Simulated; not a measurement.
# Single-point calculation of Al₂N₂H₈

The run: single-point calculation of Al₂N₂H₈. Method and program: RKS B2PLYP (frozen core)/def2-TZVP.

The geometry comes from this level: PBE0-D4/def2-SVP.

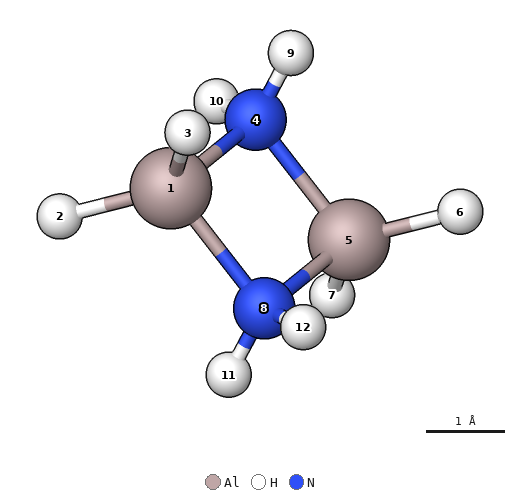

Fig. 1: The input geometry (ball-and-stick view, seen at a tilt; atoms are numbered from 1 in the order of the input). Sticks mark near contacts. Bond lengths as drawn: Al–H 1.60 Å, Al–N 1.97 Å and H–N 1.02 Å.

## Input file
```yaml
crystal:
  periodic: [false, false, false]
  atoms:
    - {symbol: Al, position_ang: [-0.342905, -0.897379, 1.050091]}
    - {symbol: H, position_ang: [-1.749649, -1.645609, 0.971280]}
    - {symbol: H, position_ang: [0.697612, -1.103505, 2.241473]}
    - {symbol: N, position_ang: [-0.579903, 1.024110, 0.686736]}
    - {symbol: Al, position_ang: [0.344950, 0.897832, -1.049012]}
    - {symbol: H, position_ang: [1.751385, 1.646750, -0.973797]}
    - {symbol: H, position_ang: [-0.698345, 1.102648, -2.238353]}
    - {symbol: N, position_ang: [0.581333, -1.023852, -0.686020]}
    - {symbol: H, position_ang: [-0.128741, 1.641914, 1.362872]}
    - {symbol: H, position_ang: [-1.552320, 1.329486, 0.628398]}
    - {symbol: H, position_ang: [0.124001, -1.638829, -1.360736]}
    - {symbol: H, position_ang: [1.552583, -1.333566, -0.632922]}
basis:
  gaussian: {orbitals: def2-TZVP, initial_orbitals: start.molden}
hamiltonian: {xc: {name: B2PLYP}}
scf: {omitted_lower_state_checks: [starts]}
```

Machine: 4 threads of Arm Neoverse V2, 23 GiB of memory available, shared host.

Launched with:
```bash
dft run in.yaml --threads 4 --pin off --events-out ev --progress --plain --max-ram 3916MiB
```

## What the program printed
```
Functional definition: B2PLYP
  name "B2PLYP"
  cite "Grimme, J. Chem. Phys. 124, 034108 (2006) doi:10.1063/1.2148954"
  cite "Becke, Phys. Rev. A 38, 3098 (1988) doi:10.1103/PhysRevA.38.3098"
  cite "Lee, Yang & Parr, Phys. Rev. B 37, 785 (1988) doi:10.1103/PhysRevB.37.785"
  parameter a = 0.53
  parameter c = 0.27
  exchange = (1 - a)*b88_x + a*exact_x
  correlation = (1 - c)*lyp_c + c*(mp2_os + mp2_ss)
these checks for a lower state are left out or cut short: starts
1242 factors; integrals over basis functions are off by at most 1.2e-3 eV
mean field evaluation 1: about -16295.0057 eV, gradient 9.3e0 eV
mean field evaluation 2: about -16295.1045 eV, gradient 1.3e-1 eV
mean field evaluation 4: about -16295.2110 eV, gradient 6.8e-4 eV
mean field evaluation 8: about -16295.2110 eV, gradient 1.1e-6 eV
mean field -16295.21103896 eV, -598.8379603910 hartree, gradient 1.0e-6 eV, S^2 0.000000; 0 other end points of the search recorded, 0 dependent functions left out
12 core orbitals not correlated: weight in the atoms' cores, before any rotation towards them, 1.000 or more for the frozen orbitals, at most 0.000 for the correlated occupied ones
reference -16295.21124212 eV, -598.8379678572 hartree; 12, 12 occupied and 160, 160 virtual orbitals, 1242 factors
second order -19.72273834 eV of doubles, -0.00000000 eV of singles
Total energy: -16300.53638148 eV, -599.0336631189 hartree
Checks for a lower state left out: starts
```

## Key numbers

```json
{"quantity": "outcome", "value": "converged"}
{"quantity": "total energy", "value": "−16300.5364 eV"}
{"quantity": "mean-field energy", "value": "−16295.2112 eV"}
{"quantity": "SCF solution under orbital rotations", "value": "stable"}
{"quantity": "wall time", "value": "3.2 s (CPU time 12 s)"}
{"quantity": "peak memory", "value": "0.4 GiB"}
```
